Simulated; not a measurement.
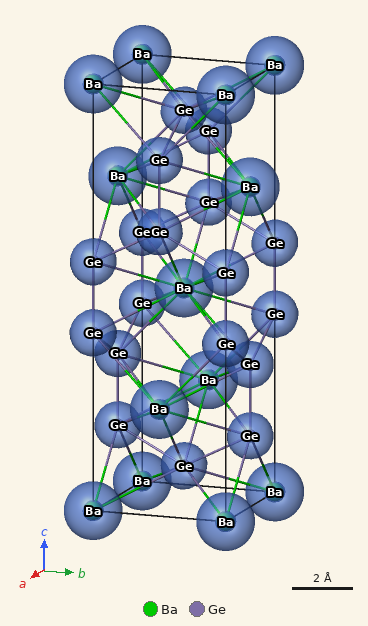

The picture shows: BaGe2. Isosurface of the valence electron density at 0.8 e/Å³ (blue), seen slightly off an axis. Sticks mark near contacts.

Space group I4₁/amd; changed on purpose from its base cell (volume × 0.97, shape and atoms relaxed).

Level of theory: DFT PBE, scalar-relativistic, plane waves, PAW.

In a PAW calculation such maps are meaningful between the atoms, not at the nuclei.

> Which contacts does the surface bridge?

At this value the density breaks into separate islands; it holds about 65 % of the electrons treated as valence (semicore included). It bridges none of the near contacts. It is pinched off along the shortest Ge–Ge (2.47 Å), Ba–Ge (3.42 Å), Ge–Ge (2.67 Å) and Ba–Ge (3.59 Å) contacts. On the grid the lowest density along these lines, outside the cores, is 0.45 e/Å³ (Ge–Ge, 2.47 Å), 0.11 e/Å³ (Ba–Ge, 3.42 Å), 0.32 e/Å³ (Ge–Ge, 2.67 Å) and 0.08 e/Å³ (Ba–Ge, 3.59 Å).

> Does the calculation give a band gap?

It is metallic or semimetallic at this level of theory: no gap opens.

The PBE fixed-volume relaxation behind this (6 atoms in its input) needed 2.9 min (wall time) on one thread of Arm Neoverse V2, with a peak memory of 0.82 GiB. The host was shared, so the time is rough. The program was a development build.
